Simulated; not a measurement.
# ε₂ of CsLiMoO₄ by LDA, PBEsol and r²SCAN

CsLiMoO₄ in the cubic space group F4̄3m, with a = 8.403 Å. The same cell was run with LDA, PBEsol and r²SCAN on 6 × 6 × 6 k-points with the bands interpolated in between, for independent particles. The plot shows ε₂.

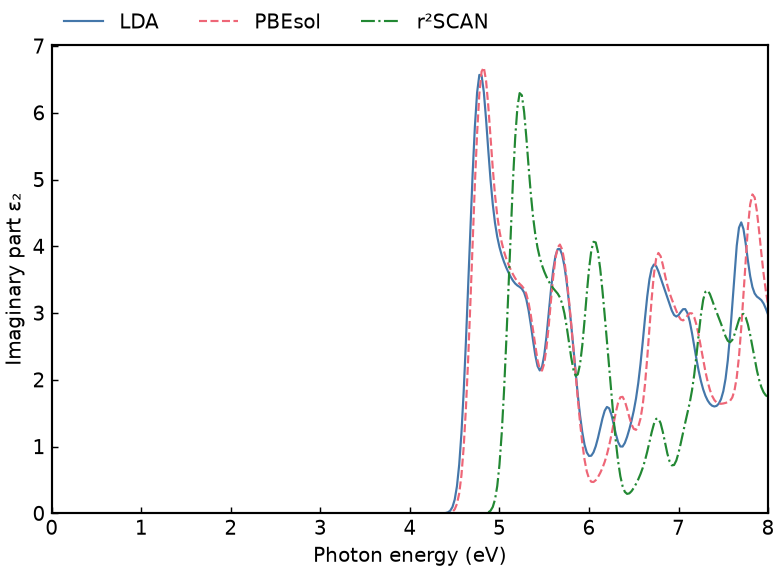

| functional | smallest vertical gap (eV) | ε∞ |
| --- | --- | --- |
| LDA | 4.47 | 3.33 |
| PBEsol | 4.65 | 3.29 |
| r²SCAN | 5.05 | 3.06 |

r²SCAN opens the widest vertical gap, 5.05 eV, 0.58 eV more than LDA, and has the lowest ε∞. The attraction between electron and hole is left out; with a gap this wide it binds excitons that shape the first part of a measured spectrum. Local fields are left out. All of these functionals as a rule give too small a gap.

The structure is taken as given: this run doesn't tell whether it is the form that the compound takes at room conditions.

Unless a measurement is named, the values are calculated.

Wall times of the underlying runs (SCF, optical response and bands, CsLiMoO4, 7 atoms, k-mesh 5×5×5, dense mesh 6×6×6), all on 4 threads of Intel Xeon 6975P-C (Granite Rapids), shared host:

| level | cutoff | wall time |
| --- | --- | --- |
| PBEsol | 420 eV | 11 s |
| LDA | 420 eV | 12 s |
| r2SCAN | 500 eV | 19 s |
